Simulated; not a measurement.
# TiB: element swaps in one structure, part 2 of 3

What happens to the structure of TiB under Ti → Pb; Ti → Ir? Each swap replaces an element on all its sites; cell and atoms are relaxed again.

DFT PBE, scalar-relativistic, plane waves, PAW. Earlier steps stand in the parts before.

**4. A loose first relaxation (BPb)**

input.yaml

```yaml
crystal:
  lattice:
    - [0.0, 2.3848910744, 2.3848910744]
    - [2.3848910744, 0.0, 2.3848910744]
    - [2.3848910744, 2.3848910744, 0.0]
  atoms:
    - { symbol: Pb, position: [0.75, 0.75, 0.75] }
    - { symbol: B, position: [0.0, 0.0, 0.0] }
basis:
  ecutwfc: 420
kpoints:
  mp_grid: { grid: [8, 8, 8] }
hamiltonian:
  xc: pbe
scf:
  occupations: { method: gaussian, width: 0.1 }
output:
  forces: true
  stress: true
  eigenvalues: true
relax:
  adjacent_minimum: "off"
  f_tol: 0.05
  max_steps: 60
  cell: { stress_tol: 0.5 }
```

Log:

```text
Warning: RAYON_NUM_THREADS=1 ignored (pool sized by the plan → 1); use --threads N
Engine: dft, aarch64-unknown-linux-gnu
Pseudopotentials: kind: paw
Pseudopotential: Pb, paw, valence charge 14, recommended cutoff 420 eV (normal), Pb.paw
Pseudopotential: B, paw, valence charge 3, recommended cutoff 420 eV (normal), B.paw
Functional definition: PBE
  parameter kappa = 0.804
  parameter beta = 0.06672455060314922
  exchange = pbe_x(kappa = kappa, mu = beta*pi^2/3)
  correlation = pbe_c(beta = beta)
Crystal: 2 atoms, lattice volume = 27.129 Å³
Basis set: ecut = 420 eV, 531 PW (Γ), exchange–correlation on 48×48×48 points (8 copies of the dense FFT grid, shifted against one another)
Bands: 13, of which v1, the nominal top of the filled ones, is band 9 counted from 1 (8 counted from 0)
Symmetry: 24 space group operations
Space group: F-43m (ITA 216), of the structure as read, at distance tolerance 3.0e-5 Å
k-points: 29 of 512 (time reversal used)
Non-local potential: Pb, projectors of the file, l = 0: 2, l = 1: 2, l = 2: 2, l = 3: 2
Non-local potential: B, projectors of the file, l = 0: 2, l = 1: 2, l = 2: 1
PAW form: soft (Blöchl's): semilocal exchange-correlation on the pseudo side does not see the compensation charge
PAW one-centre angular grid: Pb, 590 points (default); XC on 64 Gauss nodes
PAW one-centre angular grid: B, 110 points (default); XC on 64 Gauss nodes
Initial density: superposition of atomic densities (neutral atoms: chi_scale 0, normalization atom), corrected by the library's trained network
Initial wavefunctions: pseudopotential atomic-orbital guess
Functional: x = pbe(κ = 0.804, μ = 0.2195149727645171), c = pbe(β = 0.06672455060314922)
SCF iter   1: F=—  HF=-12057.676571 eV  |F-HF|=—  |Δ(HF+E_count)|=         —  Δρ=3.01e-3  dr2=2.73e-3  ethr=1.77e-3  ⟨swp⟩=6.1  Hψ=2556  notcnv=0
preconditioner: auto → none  [insulator: Δε(μ)=0.201 eV  Ē_g=19.668 eV  σ=0.100 eV  W_gap=0.66  n_scr=8 (ndim 8)  ℏωp=29.4 eV  f_vac=0.000  D(μ)=0.63/eV (n_scr^D=0)  ε∞_Penn≈3.2]
SCF iter   2: F=—  HF=-12057.674523 eV  |F-HF|=—  |Δ(HF+E_count)|=   2.05e-3  Δρ=1.40e-3  dr2=4.40e-4  ethr=1.61e-5  ⟨swp⟩=2.8  Hψ=968  notcnv=0
SCF iter   3: F=—  HF=-12057.674445 eV  |F-HF|=—  |Δ(HF+E_count)|=   7.88e-5  Δρ=5.83e-4  dr2=4.04e-5  ethr=2.59e-6  ⟨swp⟩=2.8  Hψ=660  notcnv=0
SCF iter   4: F=—  HF=-12057.674484 eV  |F-HF|=—  |Δ(HF+E_count)|=   3.93e-5  Δρ=1.05e-4  dr2=1.65e-6  ethr=2.38e-7  ⟨swp⟩=3.0  Hψ=686  notcnv=0
iter 5 did not close the SCF: its close was put off for the readings that it lacked (scf_convergence_deferred on its scf_iter line)
SCF iter   5: F=-12057.674485 eV  HF=-12057.674485 eV  |F-HF|=4.05e-9  |Δ(HF+E_count)|=   1.13e-6  Δρ=1.53e-5  dr2=3.35e-8  ethr=9.71e-9  ⟨swp⟩=2.0  Hψ=642  notcnv=0
SCF iter   6: F=-12057.674485 eV  HF=-12057.674485 eV  |F-HF|=9.97e-10  |Δ(HF+E_count)|=   1.01e-8  Δρ=2.50e-6  dr2=1.57e-9  ethr=1.97e-10  ⟨swp⟩=6.2  Hψ=2161  notcnv=0
SCF 1 converged in 6 iterations: F = -12057.674485 eV  dr2 = 1.57e-9
relax step   1: F+E_penalty+E_count = -12057.67448497 eV  Δ(F+E_penalty+E_count) = +0.000e0 eV  max|allowed force component| = 2.030e-16 eV/Å  Δτ_max = 0.0000 Å  P = +75.822 GPa  Ω = 27.129 Å³  (6 SCF iters, dr2 threshold 1.00e-7 eV, accepted)
Crystal: 2 atoms, lattice volume = 31.293 Å³
Basis set: ecut = 420 eV, 609 PW (Γ), exchange–correlation on 48×48×48 points (8 copies of the dense FFT grid, shifted against one another)
Initial density: handed on by an earlier stage of this run
Initial wavefunctions: those handed on with the density
iter 1 solved again at ethr=1.45e-3 eV; its pass at ethr=3.10e-3 eV (dr2=2.46e-1 eV) is discarded
SCF iter   1: F=—  HF=-12059.165635 eV  |F-HF|=—  |Δ(HF+E_count)|=         —  Δρ=2.25e-2  dr2=2.50e-1  ethr=1.45e-3  ⟨swp⟩=1.3  Hψ=3224  notcnv=0
preconditioner: auto → none  [insulator: Δε(μ)=0.153 eV  Ē_g=18.884 eV  σ=0.100 eV  W_gap=0.65  n_scr=8 (ndim 8)  ℏωp=27.4 eV  f_vac=0.001  D(μ)=1.19/eV (n_scr^D=14)  ε∞_Penn≈3.1]
SCF iter   2: F=—  HF=-12059.081953 eV  |F-HF|=—  |Δ(HF+E_count)|=   8.37e-2  Δρ=4.78e-3  dr2=4.65e-3  ethr=1.45e-3  ⟨swp⟩=3.4  Hψ=765  notcnv=0
SCF iter   3: F=—  HF=-12059.081530 eV  |F-HF|=—  |Δ(HF+E_count)|=   4.23e-4  Δρ=1.83e-3  dr2=5.14e-4  ethr=2.73e-5  ⟨swp⟩=2.5  Hψ=732  notcnv=0
SCF iter   4: F=—  HF=-12059.081988 eV  |F-HF|=—  |Δ(HF+E_count)|=   4.59e-4  Δρ=6.02e-4  dr2=5.91e-5  ethr=3.02e-6  ⟨swp⟩=2.0  Hψ=457  notcnv=0
SCF iter   5: F=—  HF=-12059.082054 eV  |F-HF|=—  |Δ(HF+E_count)|=   6.55e-5  Δρ=3.78e-5  dr2=3.73e-7  ethr=3.48e-7  ⟨swp⟩=2.1  Hψ=535  notcnv=0
SCF iter   6: F=-12059.082054 eV  HF=-12059.082054 eV  |F-HF|=1.12e-9  |Δ(HF+E_count)|=   5.31e-7  Δρ=3.62e-6  dr2=3.10e-9  ethr=1.18e-9  ⟨swp⟩=8.9  Hψ=2146  notcnv=0
SCF 2 converged in 6 iterations: F = -12059.082054 eV  dr2 = 3.10e-9
relax step   2: F+E_penalty+E_count = -12059.08205445 eV  Δ(F+E_penalty+E_count) = -1.408e0 eV  max|allowed force component| = 1.318e-16 eV/Å  Δτ_max = 0.0000 Å  P = +36.828 GPa  Ω = 31.293 Å³  energy of the carried Pulay correction = -2.775e-3 eV  (6 SCF iters, dr2 threshold 2.00e-7 eV, accepted)
Crystal: 2 atoms, lattice volume = 35.863 Å³
Basis set: ecut = 420 eV, 725 PW (Γ), exchange–correlation on 48×48×48 points (8 copies of the dense FFT grid, shifted against one another)
iter 1 solved again at ethr=1.09e-3 eV; its pass at ethr=3.10e-3 eV (dr2=1.85e-1 eV) is discarded
SCF iter   1: F=—  HF=-12059.831132 eV  |F-HF|=—  |Δ(HF+E_count)|=         —  Δρ=1.77e-2  dr2=1.89e-1  ethr=1.09e-3  ⟨swp⟩=1.2  Hψ=3131  notcnv=0
preconditioner: auto → none  [insulator: Δε(μ)=0.120 eV  Ē_g=17.964 eV  σ=0.100 eV  W_gap=0.52  n_scr=14 (ndim 8)  ℏωp=25.6 eV  f_vac=0.004  D(μ)=1.06/eV (n_scr^D=8)  ε∞_Penn≈3.0]
SCF iter   2: F=—  HF=-12059.771296 eV  |F-HF|=—  |Δ(HF+E_count)|=   5.98e-2  Δρ=4.26e-3  dr2=5.26e-3  ethr=1.09e-3  ⟨swp⟩=3.1  Hψ=719  notcnv=0
SCF iter   3: F=—  HF=-12059.770443 eV  |F-HF|=—  |Δ(HF+E_count)|=   8.54e-4  Δρ=1.56e-3  dr2=4.73e-4  ethr=3.10e-5  ⟨swp⟩=3.0  Hψ=733  notcnv=0
SCF iter   4: F=—  HF=-12059.770855 eV  |F-HF|=—  |Δ(HF+E_count)|=   4.13e-4  Δρ=4.82e-4  dr2=4.80e-5  ethr=2.78e-6  ⟨swp⟩=2.0  Hψ=439  notcnv=0
SCF iter   5: F=—  HF=-12059.770912 eV  |F-HF|=—  |Δ(HF+E_count)|=   5.63e-5  Δρ=2.69e-5  dr2=2.21e-7  ethr=2.83e-7  ⟨swp⟩=2.0  Hψ=471  notcnv=0
SCF iter   6: F=-12059.770912 eV  HF=-12059.770912 eV  |F-HF|=2.39e-9  |Δ(HF+E_count)|=   4.80e-7  Δρ=2.56e-6  dr2=1.56e-9  ethr=1.18e-9  ⟨swp⟩=8.4  Hψ=2083  notcnv=0
SCF 3 converged in 6 iterations: F = -12059.770912 eV  dr2 = 1.56e-9
relax step   3: F+E_penalty+E_count = -12059.77091224 eV  Δ(F+E_penalty+E_count) = -6.889e-1 eV  max|allowed force component| = 8.327e-17 eV/Å  Δτ_max = 0.0000 Å  P = +13.996 GPa  Ω = 35.863 Å³  energy of the carried Pulay correction = -5.403e-3 eV  (6 SCF iters, dr2 threshold 2.00e-7 eV, accepted)
Crystal: 2 atoms, lattice volume = 39.379 Å³
Basis set: ecut = 420 eV, 749 PW (Γ), exchange–correlation on 48×48×48 points (8 copies of the dense FFT grid, shifted against one another)
iter 1 solved again at ethr=4.17e-4 eV; its pass at ethr=3.10e-3 eV (dr2=7.09e-2 eV) is discarded
SCF iter   1: F=—  HF=-12059.976932 eV  |F-HF|=—  |Δ(HF+E_count)|=         —  Δρ=1.01e-2  dr2=6.99e-2  ethr=4.17e-4  ⟨swp⟩=1.6  Hψ=2772  notcnv=0
preconditioner: auto → Kerker (q_TF=auto, 2.372 Å⁻¹)  [metal: Δε(μ)=0.104 eV  Ē_g=17.331 eV  σ=0.100 eV  W_gap=0.48  n_scr=14 (ndim 8)  ℏωp=24.4 eV  f_vac=0.003  D(μ)=1.13/eV (n_scr^D=8)]
SCF iter   2: F=—  HF=-12059.958803 eV  |F-HF|=—  |Δ(HF+E_count)|=   1.81e-2  Δρ=5.13e-3  dr2=1.79e-2  ethr=4.11e-4  ⟨swp⟩=2.1  Hψ=500  notcnv=0
SCF iter   3: F=—  HF=-12059.954358 eV  |F-HF|=—  |Δ(HF+E_count)|=   4.45e-3  Δρ=9.24e-4  dr2=3.79e-4  ethr=1.05e-4  ⟨swp⟩=2.0  Hψ=513  notcnv=0
SCF iter   4: F=—  HF=-12059.954611 eV  |F-HF|=—  |Δ(HF+E_count)|=   2.54e-4  Δρ=3.31e-4  dr2=8.71e-5  ethr=2.23e-6  ⟨swp⟩=2.2  Hψ=463  notcnv=0
SCF iter   5: F=—  HF=-12059.954666 eV  |F-HF|=—  |Δ(HF+E_count)|=   5.46e-5  Δρ=9.36e-5  dr2=4.11e-6  ethr=5.12e-7  ⟨swp⟩=2.0  Hψ=470  notcnv=0
SCF iter   6: F=-12059.954669 eV  HF=-12059.954669 eV  |F-HF|=1.57e-8  |Δ(HF+E_count)|=   2.57e-6  Δρ=1.46e-5  dr2=1.32e-7  ethr=1.18e-9  ⟨swp⟩=6.3  Hψ=2187  notcnv=0
SCF 4 converged in 6 iterations: F = -12059.954669 eV  dr2 = 1.32e-7
relax step   4: F+E_penalty+E_count = -12059.95466856 eV  Δ(F+E_penalty+E_count) = -1.838e-1 eV  max|allowed force component| = 9.599e-17 eV/Å  Δτ_max = 0.0000 Å  P = +3.661 GPa  Ω = 39.379 Å³  energy of the carried Pulay correction = -7.183e-3 eV  (6 SCF iters, dr2 threshold 2.00e-7 eV, accepted)
Crystal: 2 atoms, lattice volume = 41.127 Å³
Basis set: ecut = 420 eV, 821 PW (Γ), exchange–correlation on 48×48×48 points (8 copies of the dense FFT grid, shifted against one another)
iter 1 solved again at ethr=7.56e-5 eV; its pass at ethr=3.10e-3 eV (dr2=1.29e-2 eV) is discarded
SCF iter   1: F=—  HF=-12059.977085 eV  |F-HF|=—  |Δ(HF+E_count)|=         —  Δρ=4.25e-3  dr2=1.26e-2  ethr=7.56e-5  ⟨swp⟩=1.4  Hψ=2592  notcnv=0
preconditioner: auto → Kerker (q_TF=auto, 2.355 Å⁻¹)  [metal: Δε(μ)=0.009 eV  Ē_g=17.021 eV  σ=0.100 eV  W_gap=0.05  n_scr=14 (ndim 8)  ℏωp=23.9 eV  f_vac=0.002  D(μ)=1.30/eV (n_scr^D=14)]
SCF iter   2: F=—  HF=-12059.973837 eV  |F-HF|=—  |Δ(HF+E_count)|=   3.25e-3  Δρ=2.15e-3  dr2=3.19e-3  ethr=7.44e-5  ⟨swp⟩=1.4  Hψ=390  notcnv=0
SCF iter   3: F=—  HF=-12059.973079 eV  |F-HF|=—  |Δ(HF+E_count)|=   7.58e-4  Δρ=4.04e-4  dr2=7.73e-5  ethr=1.88e-5  ⟨swp⟩=1.9  Hψ=449  notcnv=0
SCF iter   4: F=—  HF=-12059.973139 eV  |F-HF|=—  |Δ(HF+E_count)|=   6.00e-5  Δρ=1.40e-4  dr2=1.68e-5  ethr=4.55e-7  ⟨swp⟩=2.2  Hψ=457  notcnv=0
SCF iter   5: F=—  HF=-12059.973148 eV  |F-HF|=—  |Δ(HF+E_count)|=   8.61e-6  Δρ=4.03e-5  dr2=7.95e-7  ethr=9.90e-8  ⟨swp⟩=2.0  Hψ=471  notcnv=0
SCF iter   6: F=-12059.973148 eV  HF=-12059.973148 eV  |F-HF|=3.40e-9  |Δ(HF+E_count)|=   6.45e-7  Δρ=6.77e-6  dr2=2.97e-8  ethr=1.18e-9  ⟨swp⟩=8.2  Hψ=2020  notcnv=0
SCF 5 converged in 6 iterations: F = -12059.973148 eV  dr2 = 2.97e-8
relax step   5: F+E_penalty+E_count = -12059.97314844 eV  Δ(F+E_penalty+E_count) = -1.848e-2 eV  max|allowed force component| = 7.748e-17 eV/Å  Δτ_max = 0.0000 Å  P = +0.019 GPa  Ω = 41.127 Å³  energy of the carried Pulay correction = -8.002e-3 eV  (6 SCF iters, dr2 threshold 2.00e-7 eV, accepted)
Basis set: ecut = 420 eV, 821 PW (Γ), exchange–correlation on 54×54×54 points (8 copies of the dense FFT grid, shifted against one another)
Initial wavefunctions: pseudopotential atomic-orbital guess (no wavefunctions were taken with the density)
iter 1 solved again at ethr=2.52e-6 eV; its pass at ethr=3.10e-3 eV (dr2=4.29e-4 eV) is discarded
SCF iter   1: F=—  HF=-12060.012926 eV  |F-HF|=—  |Δ(HF+E_count)|=         —  Δρ=1.31e-3  dr2=1.97e-4  ethr=2.52e-6  ⟨swp⟩=2.2  Hψ=3134  notcnv=0
preconditioner: auto → Kerker (q_TF=auto, 2.355 Å⁻¹)  [metal: Δε(μ)=0.007 eV  Ē_g=16.963 eV  σ=0.100 eV  W_gap=0.04  n_scr=14 (ndim 8)  ℏωp=23.9 eV  f_vac=0.000  D(μ)=1.29/eV (n_scr^D=14)]
SCF iter   2: F=—  HF=-12060.013165 eV  |F-HF|=—  |Δ(HF+E_count)|=   2.39e-4  Δρ=6.67e-4  dr2=4.18e-5  ethr=1.16e-6  ⟨swp⟩=2.0  Hψ=617  notcnv=0
SCF iter   3: F=—  HF=-12060.013276 eV  |F-HF|=—  |Δ(HF+E_count)|=   1.11e-4  Δρ=9.76e-5  dr2=1.04e-6  ethr=2.46e-7  ⟨swp⟩=2.0  Hψ=616  notcnv=0
SCF iter   4: F=—  HF=-12060.013279 eV  |F-HF|=—  |Δ(HF+E_count)|=   3.55e-6  Δρ=7.52e-6  dr2=1.17e-8  ethr=6.10e-9  ⟨swp⟩=2.0  Hψ=472  notcnv=0
SCF iter   5: F=-12060.013279 eV  HF=-12060.013279 eV  |F-HF|=1.26e-9  |Δ(HF+E_count)|=   1.17e-8  Δρ=1.76e-6  dr2=1.24e-9  ethr=1.18e-11  ⟨swp⟩=7.2  Hψ=1899  notcnv=0
SCF 6 converged in 5 iterations: F = -12060.013279 eV  dr2 = 1.24e-9
relax step   6: F+E_penalty+E_count = -12060.01327926 eV  Δ(F+E_penalty+E_count) = -4.013e-2 eV  max|allowed force component| = 1.191e-16 eV/Å  Δτ_max = 0.0000 Å  P = +1.257 GPa  Ω = 41.127 Å³  stress off target by 1.26e0 GPa  SCF on the basis re-selected at this cell (its energy is not comparable with the rows above)  (5 SCF iters)
basis re-selected at this cell: Δ(F+E_penalty+E_count) = -4.013e-2 eV, ΔP = +1.238 GPa vs the last step (what re-selecting the basis moved, of the pressure what is left beyond the Pulay correction that the steps carried, after the strain that the cell walked since its last selection, with what the two solves' SCF thresholds leave and, on support functions, any second-order correction that the steps lacked; it is no measure of the basis error at this ecutwfc). The dense FFT grid was sized anew with the basis: this SCF ran on 27×27×27 points, the steps before it on 24×24×24, so part of this shift can come from that change (see relax.cell in the input reference). This SCF's stress stands 1.26e0 GPa from its target on what of the cell is left free (relax.cell.stress_tol is 5.00e-1 GPa) and its largest allowed force component is 1.19e-16 eV/Å (relax.f_tol is 5.00e-2 eV/Å): not within both, so this SCF does not close the relaxation
Crystal: 2 atoms, lattice volume = 41.819 Å³
Basis set: ecut = 420 eV, 869 PW (Γ), exchange–correlation on 54×54×54 points (8 copies of the dense FFT grid, shifted against one another)
iter 1 solved again at ethr=9.24e-6 eV; its pass at ethr=3.10e-3 eV (dr2=1.57e-3 eV) is discarded
SCF iter   1: F=—  HF=-12060.016667 eV  |F-HF|=—  |Δ(HF+E_count)|=         —  Δρ=1.50e-3  dr2=1.70e-3  ethr=9.24e-6  ⟨swp⟩=1.6  Hψ=2644  notcnv=0
preconditioner: auto → Kerker (q_TF=auto, 2.348 Å⁻¹)  [metal: Δε(μ)=0.029 eV  Ē_g=16.893 eV  σ=0.100 eV  W_gap=0.16  n_scr=14 (ndim 8)  ℏωp=23.7 eV  f_vac=0.001  D(μ)=1.33/eV (n_scr^D=14)]
SCF iter   2: F=—  HF=-12060.016233 eV  |F-HF|=—  |Δ(HF+E_count)|=   4.34e-4  Δρ=7.51e-4  dr2=4.10e-4  ethr=9.24e-6  ⟨swp⟩=1.2  Hψ=382  notcnv=0
SCF iter   3: F=—  HF=-12060.016138 eV  |F-HF|=—  |Δ(HF+E_count)|=   9.46e-5  Δρ=1.48e-4  dr2=1.15e-5  ethr=2.41e-6  ⟨swp⟩=1.9  Hψ=442  notcnv=0
SCF iter   4: F=—  HF=-12060.016149 eV  |F-HF|=—  |Δ(HF+E_count)|=   1.10e-5  Δρ=4.80e-5  dr2=1.89e-6  ethr=6.76e-8  ⟨swp⟩=2.1  Hψ=458  notcnv=0
SCF iter   5: F=-12060.016151 eV  HF=-12060.016151 eV  |F-HF|=3.62e-8  |Δ(HF+E_count)|=   1.34e-6  Δρ=1.34e-5  dr2=8.84e-8  ethr=1.18e-9  ⟨swp⟩=4.9  Hψ=2013  notcnv=0
SCF 7 converged in 5 iterations: F = -12060.016151 eV  dr2 = 8.84e-8
relax step   7: F+E_penalty+E_count = -12060.01615055 eV  Δ(F+E_penalty+E_count) = -2.871e-3 eV  max|allowed force component| = 1.145e-16 eV/Å  Δτ_max = 0.0000 Å  P = +0.219 GPa  Ω = 41.819 Å³  energy of the carried Pulay correction = -2.678e-4 eV  (5 SCF iters, dr2 threshold 2.00e-7 eV, accepted)
iter 1 solved again at ethr=1.17e-6 eV; its pass at ethr=3.10e-3 eV (dr2=1.99e-4 eV) is discarded
SCF iter   1: F=—  HF=-12060.016391 eV  |F-HF|=—  |Δ(HF+E_count)|=         —  Δρ=3.31e-5  dr2=1.17e-7  ethr=1.17e-6  ⟨swp⟩=2.3  Hψ=3172  notcnv=0
eigensolver tolerance schedule: the retry pair's looser diagonalisation over-reported the residual by 1702.42 of it (diagonalisation noise at 1.79 of the residual, at the tolerance the schedule requests for it); recorded, not acted on — ethr = c·dr2/N_el stays at c = 1.0e-1
preconditioner: auto → Kerker (q_TF=auto, 2.348 Å⁻¹)  [metal: Δε(μ)=0.030 eV  Ē_g=16.872 eV  σ=0.100 eV  W_gap=0.16  n_scr=14 (ndim 8)  ℏωp=23.7 eV  f_vac=0.000  D(μ)=1.33/eV (n_scr^D=14)]
SCF iter   2: F=—  HF=-12060.016395 eV  |F-HF|=—  |Δ(HF+E_count)|=   4.30e-6  Δρ=1.80e-5  dr2=4.80e-8  ethr=6.86e-10  ⟨swp⟩=2.8  Hψ=679  notcnv=0
SCF iter   3: F=—  HF=-12060.016396 eV  |F-HF|=—  |Δ(HF+E_count)|=   9.48e-7  Δρ=4.58e-6  dr2=1.10e-8  ethr=2.82e-10  ⟨swp⟩=2.0  Hψ=460  notcnv=0
SCF iter   4: F=-12060.016396 eV  HF=-12060.016396 eV  |F-HF|=3.70e-9  |Δ(HF+E_count)|=   2.15e-8  Δρ=1.64e-6  dr2=1.73e-9  ethr=1.18e-11  ⟨swp⟩=5.1  Hψ=2031  notcnv=0
SCF 8 converged in 4 iterations: F = -12060.016396 eV  dr2 = 1.73e-9
relax step   8: F+E_penalty+E_count = -12060.01639625 eV  Δ(F+E_penalty+E_count) = -2.457e-4 eV  max|allowed force component| = 1.353e-16 eV/Å  Δτ_max = 0.0000 Å  P = +0.218 GPa  Ω = 41.819 Å³  stress off target by 2.18e-1 GPa  SCF on the basis re-selected at this cell (its energy is not comparable with the rows above)  (4 SCF iters)
basis re-selected at this cell: Δ(F+E_penalty+E_count) = -2.457e-4 eV, ΔP = -0.001 GPa vs the last step (what re-selecting the basis moved, of the pressure what is left beyond the Pulay correction that the steps carried, after the strain that the cell walked since its last selection, with what the two solves' SCF thresholds leave and, on support functions, any second-order correction that the steps lacked; it is no measure of the basis error at this ecutwfc). This SCF's stress stands 2.18e-1 GPa from its target on what of the cell is left free (relax.cell.stress_tol is 5.00e-1 GPa) and its largest allowed force component is 1.35e-16 eV/Å (relax.f_tol is 5.00e-2 eV/Å): within both
SCF converged after 4 iterations
Free energy (F): -12060.016396 eV
Harris-Foulkes:  -12060.016396 eV  (|F-HF|=3.70e-9)
Internal energy: -12060.009765 eV  (E = F + TS)
E sigma→0 (E₀):  -12060.013080 eV
Entropy (-TS):   -0.006632 eV (-3.316 meV/atom)
Fermi energy:    8.367454 eV
--- Per-component energies (eV) ---
  E_band       = -50.902010
  E_kinetic    = 334.012725
  E_local      = -1169.259350  (includes V_loc(G=0)·N_el)
  E_nonlocal   = 363.395695
  E_hartree    = 466.590615
  E_xc         = -249.362220
  E_vxc        = -166.410047  (∫ρ·V_xc dr)
  E_paw        = -10489.196636  (= ΣΔE_a)
  E_vpaw       = -345.823317  (= ΣTr[D̂ρ^β])
  E_aug_tail   = 0.000047  (compensation charges beyond the density's cutoff)
  E_ewald      = -1316.190641
  E_smearing   = -0.006632  (= −TS)
  E_closure    = -0.000000  (closes the sum)
  Σ components = -12060.016396   (vs F -12060.016396, Δ=0.00e0)
--- Forces (eV/Å), atoms counted from 1 ---
  atom   1  Pb     0.00000000     0.00000000    -0.00000000
  atom   2  B     -0.00000000     0.00000000     0.00000000
  max |Σ_I F_I| component: 1.73e-16 eV/Å
--- Stress (GPa, compression-positive) ---
        0.217809       0.000000       0.000000
        0.000000       0.217809       0.000000
        0.000000       0.000000       0.217809
  P = ⅓ Tr σ = 0.2178 GPa (2.178 kbar)
--- Band table (eV; the first three rows and the last of 29) ---
  k-point 0: bands = ["-7.9278", "-7.9278", "-7.9278", "-7.7493", "-7.7493", "-3.1315", "10.1797", "10.1797", "10.1797", "10.7444", "13.6736", "13.6736", "13.6736"]
  k-point 1: bands = ["-7.9297", "-7.9158", "-7.9158", "-7.7493", "-7.7493", "-2.9143", "8.3353", "9.8733", "9.8733", "11.3960", "13.7829", "14.0437", "14.0437"]
  k-point 2: bands = ["-7.9361", "-7.8926", "-7.8926", "-7.7431", "-7.7431", "-2.2762", "5.8637", "9.3056", "9.3056", "11.2408", "14.6081", "14.6081", "14.7571"]
  k-point 28: bands = ["-7.9502", "-7.8467", "-7.8068", "-7.7509", "-7.7258", "0.6800", "2.5873", "5.8241", "6.1617", "13.4991", "13.9075", "15.6490", "16.5104"]
--- Relaxed structure (6 steps of the walk, 6 accepted, 2 SCFs on fresh bases) ---
  F+E_penalty+E_count = -12060.01639625 eV   max|allowed force component| = 1.353e-16 eV/Å   (the final SCF, on the basis selected at the relaxed cell)
  cell:  # Å, volume = 41.8189 Å³
    - [1.4533237781575697e-33, 2.7549537752777424, 2.7549537752777424]
    - [2.7549537752777424, 2.790286857223598e-33, 2.7549537752777424]
    - [2.7549537752777424, 2.7549537752777424, 3.962222895355865e-33]
  atoms:
    - { symbol: Pb, position: [0.75, 0.75, 0.75] }
    - { symbol: B, position: [-1.036361837162215e-33, 9.556063693313929e-34, 2.2880715885399564e-34] }
```

Run time: 11 s. Hardware: 1 thread of an Arm CPU, shared host; peak memory 0.31 GiB.

The steps of the relaxation:

```
step  energy from step 1 (eV/cell)  largest force component (eV/Å)  pressure (GPa)  volume (Å³)
   1                        0.0000                          0.0000           75.82        27.13
   2                       -1.4076                          0.0000           36.83        31.29
   3                       -2.0964                          0.0000           14.00        35.86
   4                       -2.2802                          0.0000            3.66        39.38
   5                       -2.2987                          0.0000            0.02        41.13
   6                       -2.3388                          0.0000            1.26        41.13
   7                       -2.3417                          0.0000            0.22        41.82
   8                       -2.3419                          0.0000            0.22        41.82
```

Step 1 is the start. Steps 6, 8 each repeat the geometry before them on a plane-wave basis chosen anew, so the energy can jump there without any move.

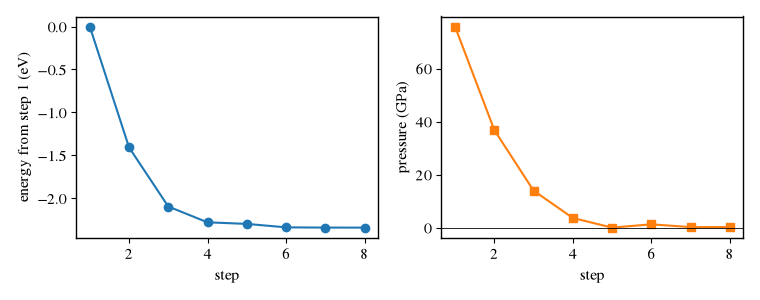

Energy and pressure along the relaxation.

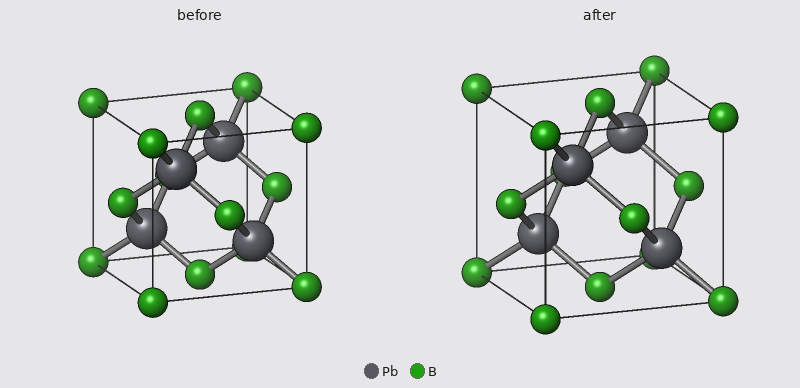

The structure before (left) and after (right) the relaxation, drawn at the same scale.

Lengths and angles in the start's conventional setting:

|  | before | after | change |
| --- | --- | --- | --- |
| a (Å) | 4.770 | 5.510 | +15.5 % |
| b (Å) | 4.770 | 5.510 | +15.5 % |
| c (Å) | 4.770 | 5.510 | +15.5 % |
| volume (Å³/atom) | 13.56 | 20.91 | +54.1 % |
| shortest distance (Å) | 2.065 | 2.386 | +15.5 % |
| space group (0.01 Å) | F-43m | F-43m | same |

The run keeps the 24 symmetry operations of the start, so it could not have lowered the symmetry.

[end of part 2 of 3]
